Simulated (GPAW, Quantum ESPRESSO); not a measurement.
# The K edge of Al beside the emission into the same level

Aluminum (Al), cubic, space group Fm3̄m (No. 225), with a = 4.050 Å. The absorbing Al atom has 12 Al at 2.86 Å as nearest neighbours. GPAW gave the spectrum, with LDA and dipole transitions into the empty bands. The core level stays filled, so the final states are those of the ground state. The lines are broadened by a Gaussian of 0.9 eV full width that widens to 3.5 eV at 25 eV.

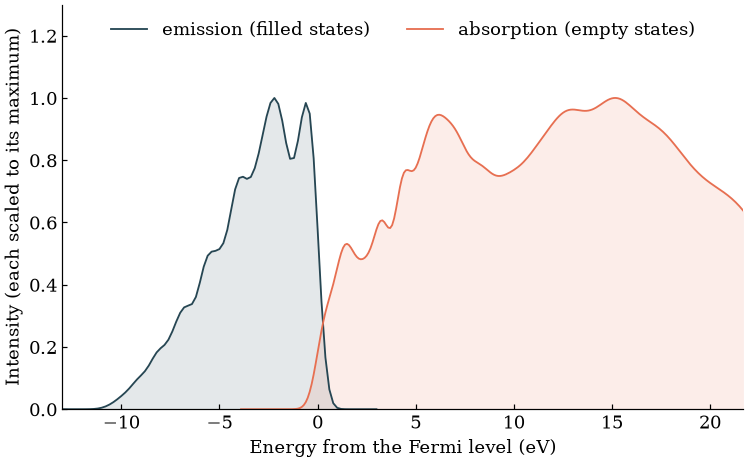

The emission is strongest 2.2 eV below the Fermi level, the absorption 15.2 eV above it. There is no gap on the mesh used, so the filled and empty parts meet. Both parts show p states of the Al atom: emission the filled ones, absorption the empty ones. Small even ripples can come from the mesh. The missing core hole would change the absorption, in the first few eV most of all.

Unless a measurement is named, the values are calculated.

Run times and hardware (LDA, Al, 1 atom), all on 4 MPI ranks of Arm Neoverse V2, shared host:

| program | run | k-mesh | cutoff | spectrum's k-mesh | empty bands | wall time |
| --- | --- | --- | --- | --- | --- | --- |
| Quantum ESPRESSO's pw.x | SCF | 11×11×11 | 40 Ry | – | – | 1.2 s |
| GPAW | core-level spectrum | 14×14×14 | 500 eV | 13×13×13 | 13 | – |

[This study's Quantum ESPRESSO runs used version 7.5.]
